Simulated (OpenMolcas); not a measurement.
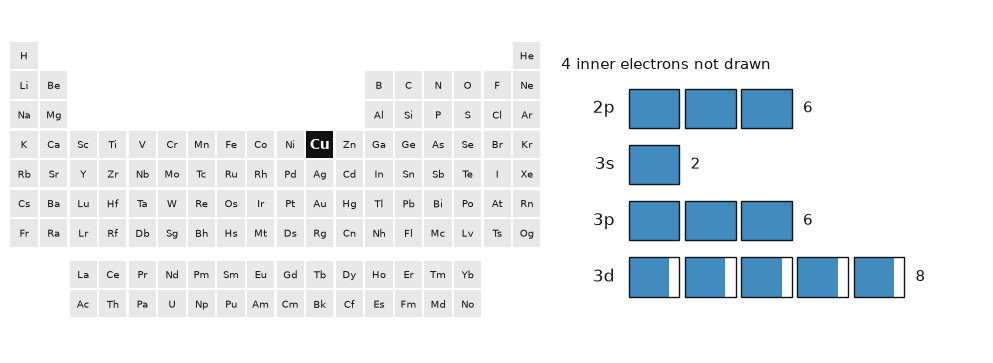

Left, the place of copper in the periodic table; right, the outer shells of the leading configuration of the lowest level: a box for each of the 2l + 1 orbitals, shaded by the share of the shell that is filled, with the electron count at the right.

Multiconfigurational calculation for Cu³⁺

- system: Cu³⁺, among 6 point charges of −2 e at 2.15 Å, tetragonal octahedron (D4h), axial distortion 0.88, whose field is part of the energies.
- method: state-averaged CASSCF, active space 8 electrons in the shell 3d, basis ANO-RCC-VDZP, DKH2 scalar Hamiltonian, spin-orbit coupling by RASSI with atomic mean-field integrals (OpenMolcas)

### Input
```
&GATEWAY
Coord
1

Cu 0.0 0.0 0.0
Basis=ANO-RCC-VDZP
Group=XYZ
NoMove
AngMom=0.0 0.0 0.0
AMFI
XField
3 Angstrom 0
2.150000 0.000000 0.000000 -2.000000
0.000000 2.150000 0.000000 -2.000000
0.000000 0.000000 1.892000 -2.000000
&SEWARD
&RASSCF
FileOrb=start.orb
Symmetry=1
Spin=3
nActEl=8 0 0
Inactive=3 6
Ras2=5 0
CIRoot=10 10 1
SDav=10
CIMx=300
Iter=120 100
PrWF=0.3
OrbListing=Nothing
MaxOrb=0
>>> COPY $Project.JobIph JOB001
&RASSCF
FileOrb=start.orb
Symmetry=1
Spin=1
nActEl=8 0 0
Inactive=3 6
Ras2=5 0
CIRoot=15 15 1
SDav=15
CIMx=300
Iter=120 100
PrWF=0.3
OrbListing=Nothing
MaxOrb=0
>>> COPY $Project.JobIph JOB002
&RASSI
NrOfJobIphs=2 10 15
1 2 3 4 5 6 7 8 9 10
1 2 3 4 5 6 7 8 9 10 11 12 13 14 15
IphNames
JOB001
JOB002
EJob
SpinOrbit
DIPRint=1.0
SOCoupling=1000.0
Subsets=2
Property=9
'ANGMOM' 1 'ANGMOM' 2 'ANGMOM' 3 'MLTPL  1' 1 'MLTPL  1' 2 'MLTPL  1' 3
'AMFI' 1 'AMFI' 2 'AMFI' 3
SOProperty=3
'ANGMOM' 1 'ANGMOM' 2 'ANGMOM' 3
```

The file start.orb holds starting orbitals from an earlier step. A driver script formed the levels outside the program, from RASSI's spin-orbit matrix and the active-space energies, averaged over the components of each term or state.

Run as:
```bash
OMP_NUM_THREADS=1 MOLCAS_MEM=1689 MOLCAS_PROJECT=a pymolcas a.inp > a.log  # once for each step of the input, in one work folder
```

### Log (extracts)
```
--- SEWARD ---
Basis set label: CU.ANO-RCC...5S4P2D1F.

      Electronic valence basis set:
      ------------------
      Associated Effective Charge  29.000000 au
      Associated Actual Charge     29.000000 au
      Nuclear Model: Point charge

      Shell  nPrim  nBasis  Cartesian Spherical Contaminant
         s      21       5        X
         p      15       4        X
         d      10       2                 X
         f       6       1                 X
                  Relativistic Douglas-Kroll-Hess integrals:
                    - DKH order of Hamiltonian: 2
                    - DKH order of Properties : 0
                  Atomic mean-field integrals
--- RASSCF ---
Wave function specifications:
      -----------------------------

      Number of closed shell electrons          18
      Number of electrons in active shells       8
      Max number of holes in RAS1 space          0
      Max nr of electrons in RAS3 space          0
      Number of inactive orbitals                9
      Number of active orbitals                  5
      Number of secondary orbitals              20
      Spin quantum number                      1.0
      State symmetry                             1
Orbital specifications:
      -----------------------

      Symmetry species                           1   2
                                                ag  au
      Frozen orbitals                            0   0
      Inactive orbitals                          3   6
      Active orbitals                            5   0
      RAS1 orbitals                              0   0
      RAS2 orbitals                              5   0
      RAS3 orbitals                              0   0
      Secondary orbitals                         7  13
      Deleted orbitals                           0   0
      Number of basis functions                 15  19
      Number of CSFs                            10
      Number of root(s) required                10
      Iter CI   SX   CI       RASSCF       Energy    max ROT     max BLB   max BLB  Level Ln srch  Step   QN
          iter iter root      energy       change     param      element    value   shift minimum  type update
 Nr of preliminary CI iterations:   1
      Total energies have been shifted. Add                -1000.00 au
        1   1    6    0  -659.73496352    0.00E+00  -1.53E-01*   6  13 1  7.95E-01*  0.00   0.00    SX    NO
        2   1    7    0  -660.03945659   -3.04E-01*  8.00E-02    4  10 2  4.86E-01*  0.10   0.00    SX    NO
        3   1    6    0  -660.09389297   -5.44E-02* -6.15E-02    6  12 2 -2.71E-01*  0.00   0.00    SX    NO
        4   1    7    0  -660.11635658   -2.25E-02* -4.94E-02    4  10 2  2.18E-01*  0.00   0.00    SX    NO
        5   1    6    0  -660.12613845   -9.78E-03*  2.02E-02    6  12 2 -1.76E-01*  0.00   0.55    LS   YES
        6   1    6    0  -660.14806345   -2.19E-02* -2.37E-03    6  13 1  1.57E-02*  0.00   1.10    QN   YES
        7   1    5    0  -660.14825608   -1.93E-04* -9.25E-05    5  11 2  9.65E-04*  0.00   0.97    QN   YES
        8   1    4    0  -660.14825643   -3.48E-07*  2.49E-05    5  11 2  7.89E-05   0.00   1.06    QN   YES
        9   1    3    0  -660.14825643   -4.52E-09   4.71E-06    8  15 1  9.23E-06   0.00   1.11    QN   YES
      Convergence after  9 iterations
       10   1    3    0  -660.14825643   -8.89E-11   4.71E-06    6  12 2 -1.56E-06   0.00   1.11    QN   YES
      Natural orbitals and occupation numbers for root  1
      sym 1:   2.000000   2.000000   1.000000   2.000000   1.000000
      Natural orbitals and occupation numbers for root  2
      sym 1:   1.000000   2.000000   1.000000   2.000000   2.000000
      Natural orbitals and occupation numbers for root  3
      sym 1:   2.000000   1.215574   1.784426   1.215574   1.784426
::    RASSCF root number  1 Total energy:  -1660.19187625
::    RASSCF root number  2 Total energy:  -1660.18252277
::    RASSCF root number  3 Total energy:  -1660.18174691
::    RASSCF root number  4 Total energy:  -1660.18174691
::    RASSCF root number  5 Total energy:  -1660.17423881
::    RASSCF root number  6 Total energy:  -1660.16952564
::    RASSCF root number  7 Total energy:  -1660.16952564
::    RASSCF root number  8 Total energy:  -1660.08234973
::    RASSCF root number  9 Total energy:  -1660.08234973
::    RASSCF root number 10 Total energy:  -1660.06668197
--- RASSCF ---
Wave function specifications:
      -----------------------------

      Number of closed shell electrons          18
      Number of electrons in active shells       8
      Max number of holes in RAS1 space          0
      Max nr of electrons in RAS3 space          0
      Number of inactive orbitals                9
      Number of active orbitals                  5
      Number of secondary orbitals              20
      Spin quantum number                      0.0
      State symmetry                             1
Orbital specifications:
      -----------------------

      Symmetry species                           1   2
                                                ag  au
      Frozen orbitals                            0   0
      Inactive orbitals                          3   6
      Active orbitals                            5   0
      RAS1 orbitals                              0   0
      RAS2 orbitals                              5   0
      RAS3 orbitals                              0   0
      Secondary orbitals                         7  13
      Deleted orbitals                           0   0
      Number of basis functions                 15  19
      Number of CSFs                            15
      Number of root(s) required                15
      Iter CI   SX   CI       RASSCF       Energy    max ROT     max BLB   max BLB  Level Ln srch  Step   QN
          iter iter root      energy       change     param      element    value   shift minimum  type update
 Nr of preliminary CI iterations:   1
      Total energies have been shifted. Add                -1000.00 au
        1   1    5    0  -660.05158071    0.00E+00   3.01E-03    4  11 1 -1.13E-02*  0.00   0.00    SX    NO
        2   1    6    0  -660.05165850   -7.78E-05* -1.97E-03    6  12 2 -1.10E-02*  0.00   0.00    SX    NO
        3   1    6    0  -660.05167771   -1.92E-05* -1.75E-03    6  12 2  7.79E-03*  0.00   0.00    SX    NO
        4   1    6    0  -660.05169056   -1.28E-05*  1.47E-03    6  12 2 -6.85E-03*  0.00   0.00    SX    NO
        5   1    6    0  -660.05169989   -9.33E-06*  6.74E-04    6  12 2  5.77E-03*  0.00   0.54    LS   YES
        6   1    3    0  -660.05172375   -2.39E-05* -2.98E-06    8  15 1 -1.87E-05   0.00   1.00    QN   YES
        7   1    3    0  -660.05172375   -4.38E-10   5.45E-07    6  12 2 -2.69E-06   0.00   1.06    QN   YES
      Convergence after  7 iterations
        8   1    3    0  -660.05172375   -4.09E-12   5.45E-07    6  12 2 -3.55E-07   0.00   1.06    QN   YES
      Natural orbitals and occupation numbers for root  1
      sym 1:   2.000000   1.701833   1.701833   1.298167   1.298167
      Natural orbitals and occupation numbers for root  2
      sym 1:   1.970530   0.839393   1.970530   1.708997   1.510551
      Natural orbitals and occupation numbers for root  3
      sym 1:   1.372713   1.372713   1.627287   2.000000   1.627287
::    RASSCF root number  1 Total energy:  -1660.10348835
::    RASSCF root number  2 Total energy:  -1660.10124296
::    RASSCF root number  3 Total energy:  -1660.09782168
::    RASSCF root number  4 Total energy:  -1660.09270142
::    RASSCF root number  5 Total energy:  -1660.09270142
::    RASSCF root number  6 Total energy:  -1660.05889383
::    RASSCF root number  7 Total energy:  -1660.05857660
::    RASSCF root number  8 Total energy:  -1660.05857660
::    RASSCF root number  9 Total energy:  -1660.05240413
::    RASSCF root number 10 Total energy:  -1660.04970026
::    RASSCF root number 11 Total energy:  -1660.04098406
::    RASSCF root number 12 Total energy:  -1660.04098406
::    RASSCF root number 13 Total energy:  -1660.03536454
::    RASSCF root number 14 Total energy:  -1660.03450965
::    RASSCF root number 15 Total energy:  -1659.85790664
--- RASSI ---
SPIN-FREE ENERGIES:
  (Shifted by EMIN (a.u.) =      -1660.1918762522)

 SF State       Relative EMIN(au)   Rel lowest level(eV)    D:o, cm**(-1)      L_eff

     1             0.0000000000        0.0000000000              0.0000         3.0
     2             0.0093534857        0.2545213134           2052.8528         3.0
     3             0.0101293457        0.2756335381           2223.1344         3.0
     4             0.0101293457        0.2756335381           2223.1344         3.0
     5             0.0176374389        0.4799391633           3870.9704         3.0
     6             0.0223506169        0.6081912694           4905.3934         3.0
     7             0.0223506169        0.6081912694           4905.3934         3.0
    11             0.0883878975        2.4051572185          19398.9012         2.1
    12             0.0906332900        2.4662574611          19891.7079         2.3
    13             0.0940545751        2.5593553704          20642.5932         2.0
    14             0.0991748284        2.6986845604          21766.3589         2.1
    15             0.0991748284        2.6986845604          21766.3589         2.1
     8             0.1095265241        2.9803685518          24038.2935         1.0
     9             0.1095265241        2.9803685518          24038.2935         1.0
    10             0.1251942831        3.4067099940          27476.9691         1.0
    16             0.1329824204        3.6186360063          29186.2677         3.8
    17             0.1332996544        3.6272683826          29255.8925         3.9
    18             0.1332996544        3.6272683826          29255.8925         3.9
    19             0.1394721233        3.7952298187          30610.5929         4.0
    20             0.1421759939        3.8688058855          31204.0239         4.0
    21             0.1508921897        4.1059856551          33117.0077         4.0
    22             0.1508921897        4.1059856551          33117.0077         4.0
    23             0.1565117078        4.2589005322          34350.3494         4.0
    24             0.1573666066        4.2821635138          34537.9780         4.0
    25             0.3339696093        9.0877760329          73297.8569         0.1
     Dipole printing threshold changed to   1.00000000E+00
Eigenvalues of complex Hamiltonian:
   -----------------------------------
  (Shifted by EMIN (a.u.) =      -1660.1918762522)

 SO State       Relative EMIN(au)   Rel lowest level(eV)    D:o, cm**(-1)     J-value

     1            -0.0029811886        0.0000000000              0.0000         3.3
     2            -0.0028156621        0.0045042051             36.3289         2.9
     3            -0.0028156621        0.0045042051             36.3289         2.9
     4             0.0042142393        0.1957975678           1579.2139         3.5
     5             0.0055184077        0.2312857973           1865.4458         3.6
     6             0.0055184077        0.2312857973           1865.4458         3.6
     7             0.0065692814        0.2598815257           2096.0859         3.7
     8             0.0106258990        0.3702677151           2986.4105         2.5
     9             0.0107390357        0.3733463208           3011.2412         2.3
    10             0.0122871631        0.4154730151           3351.0159         2.3
    11             0.0125643315        0.4230151517           3411.8473         2.6
    12             0.0125643315        0.4230151517           3411.8473         2.6
    13             0.0152403465        0.4958332279           3999.1647         2.0
    14             0.0174441412        0.5558015372           4482.8417         2.2
    15             0.0196697887        0.6163644903           4971.3149         2.3
    16             0.0196697887        0.6163644903           4971.3149         2.3
    17             0.0230764077        0.7090633157           5718.9813         2.1
    18             0.0237529260        0.7274723162           5867.4599         1.7
    19             0.0237529260        0.7274723162           5867.4599         1.7
    20             0.0282449352        0.8497061154           6853.3420         1.5
    21             0.0286493883        0.8607118451           6942.1092         1.2
    22             0.0875104795        2.4624037304          19860.6255         1.1
    23             0.0900652665        2.5319230267          20421.3364         2.2
    24             0.0921223774        2.5878998670          20872.8201         1.0
    25             0.0970377008        2.7216526294          21951.6089         1.9
    26             0.0970377008        2.7216526294          21951.6089         1.9
    27             0.1090725453        3.0491374328          24592.9519         1.0
    28             0.1099433951        3.0728344616          24784.0814         1.0
    29             0.1112981191        3.1096983818          25081.4089         1.5
    30             0.1112981191        3.1096983818          25081.4089         1.5
    31             0.1114729619        3.1144560947          25119.7825         1.4
    32             0.1116645169        3.1196685715          25161.8239         1.0
    33             0.1256123192        3.4992076094          28223.0127         1.5
    34             0.1258847386        3.5066205189          28282.8019         1.3
    35             0.1258847386        3.5066205189          28282.8019         1.3
    36             0.1336133479        3.7169266904          29979.0355         3.7
    37             0.1336161171        3.7170020435          29979.6433         3.8
    38             0.1336161171        3.7170020435          29979.6433         3.8
    39             0.1396281758        3.8805984945          31299.1377         3.5
    40             0.1423104989        3.9535882263          31887.8395         3.5
    41             0.1510318995        4.1909096259          33801.9657         2.9
Weights of the five most important spin-orbit-free states for each spin-orbit state.

 SO State  Total energy (au)           Spin-free states, spin, and weights
 -------------------------------------------------------------------------------------------------------
    1        -0.002981       1 1.0  0.8074    4 1.0  0.0953    3 1.0  0.0953   20 0.0  0.0007    7 1.0  0.0005
    2        -0.002816       1 1.0  0.8342    2 1.0  0.0901    4 1.0  0.0437    3 1.0  0.0179    7 1.0  0.0073
    3        -0.002816       1 1.0  0.8342    2 1.0  0.0901    3 1.0  0.0437    4 1.0  0.0179    6 1.0  0.0073
    4         0.004214       2 1.0  0.4874    3 1.0  0.2335    4 1.0  0.2335    7 1.0  0.0222    6 1.0  0.0222
    5         0.005518       4 1.0  0.4421    2 1.0  0.3766    5 1.0  0.1025    3 1.0  0.0529    6 1.0  0.0182
    6         0.005518       3 1.0  0.4421    2 1.0  0.3766    5 1.0  0.1025    4 1.0  0.0529    7 1.0  0.0182
    7         0.006569       4 1.0  0.3558    3 1.0  0.3558    5 1.0  0.2794    6 1.0  0.0034    7 1.0  0.0034
    8         0.010626       4 1.0  0.4300    3 1.0  0.4300    6 1.0  0.0699    7 1.0  0.0699   23 0.0  0.0003
    9         0.010739       3 1.0  0.3949    4 1.0  0.3949    1 1.0  0.1814    7 1.0  0.0133    6 1.0  0.0133
   10         0.012287       2 1.0  0.4634    3 1.0  0.2633    4 1.0  0.2633    7 1.0  0.0046    6 1.0  0.0046
   11         0.012564       2 1.0  0.4737    4 1.0  0.1939    5 1.0  0.1564    1 1.0  0.1495    6 1.0  0.0112
   12         0.012564       2 1.0  0.4737    3 1.0  0.1939    5 1.0  0.1564    1 1.0  0.1495    7 1.0  0.0112
```

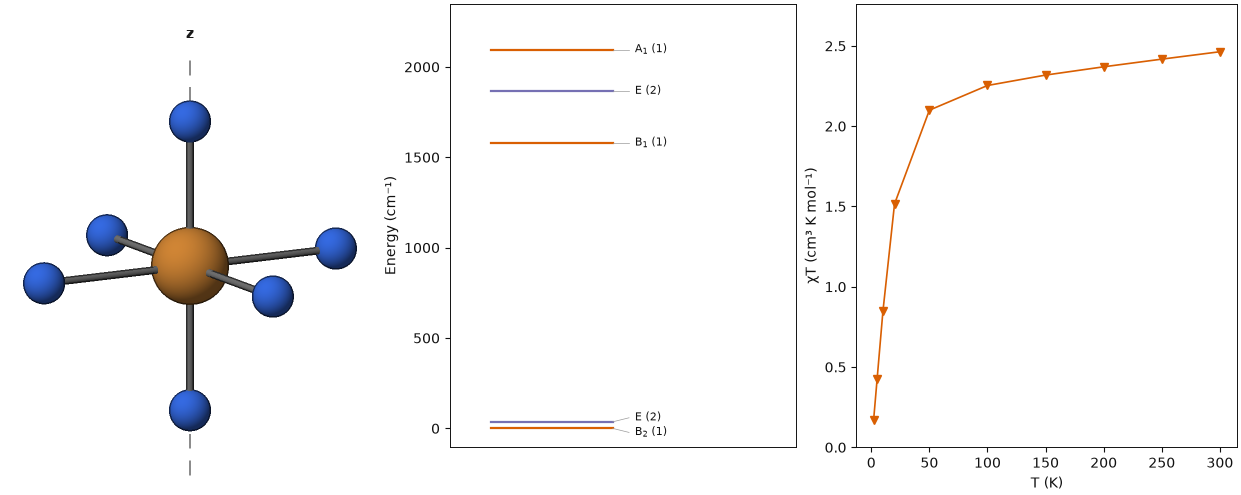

Cu³⁺ (3d⁸) among 6 point charges of −2 e at 2.15 Å, arranged as: tetragonal octahedron (D4h), axial distortion 0.88, with its levels and susceptibility. Labels give the representation in O, Td, D4 or D3 as the site allows (double group for half-integer spin) where it could be assigned and, in brackets, the degeneracy; spin-free states, where drawn, share the zero of the spin-orbit levels. Powder susceptibility by Van Vleck's formula. The ground level is B₂, non-degenerate, 100 % from states of spin multiplicity 3. The next level lies at 36 cm⁻¹ (E). χT is 0.170 cm³ K mol⁻¹ at 2 K and 2.46 at 300 K, an effective moment of 4.44 μB.

### Summary

| quantity | value |
| --- | --- |
| outcome | converged |
| energy of the lowest spin-free term | −1660.19188 hartree |
| energy of the lowest spin-orbit level | −1660.19486 hartree |
| largest spread among components of a term | 0.0 cm⁻¹ |
| hardware | 1 CPU thread, shared host |
| wall time | 5.3 s |

### Remarks

Without dynamic correlation the splittings between terms come out too large, often by 20 to 50 %. To bear in mind: point charges lack covalency, field too small at true ligand charges.

Hardware used: one thread of Arm Neoverse V1. The machine was shared with other jobs.
